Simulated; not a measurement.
# Thermal expansion of BAs

BAs (space group F4̄3m, No. 216), a = 4.732 Å. Computed with LDA phonons from the program in the quasi-harmonic approximation.

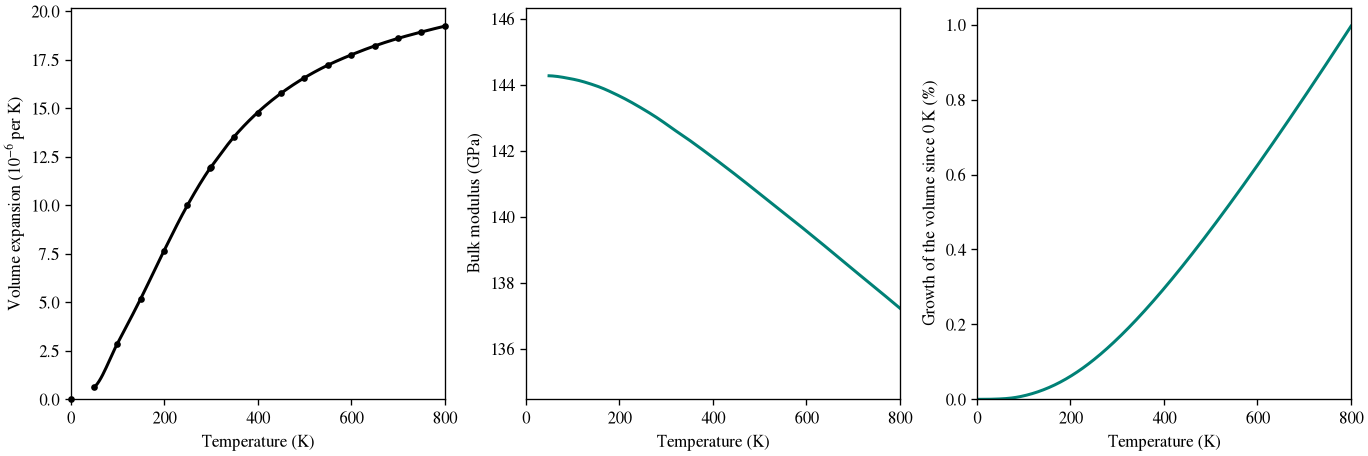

At 300 K the volume grows by 12.0 × 10⁻⁶ per kelvin, which is 4.0 × 10⁻⁶ for a length. The bulk modulus falls from 144 GPa near 0 K to 137 GPa at 800 K. From 0 to 800 K the volume grows by 1.00 % in all. These are quasi-harmonic values: phonons at several volumes, no other anharmonic effects.

Cost of the run (DFPT phonons and thermal expansion, LDA, BAs, 2 atoms, k-mesh 12×12×12, cutoff 487.2 eV, q-mesh 4×4×4): 11 min of wall time on 4 threads of Arm Neoverse V2, shared host.
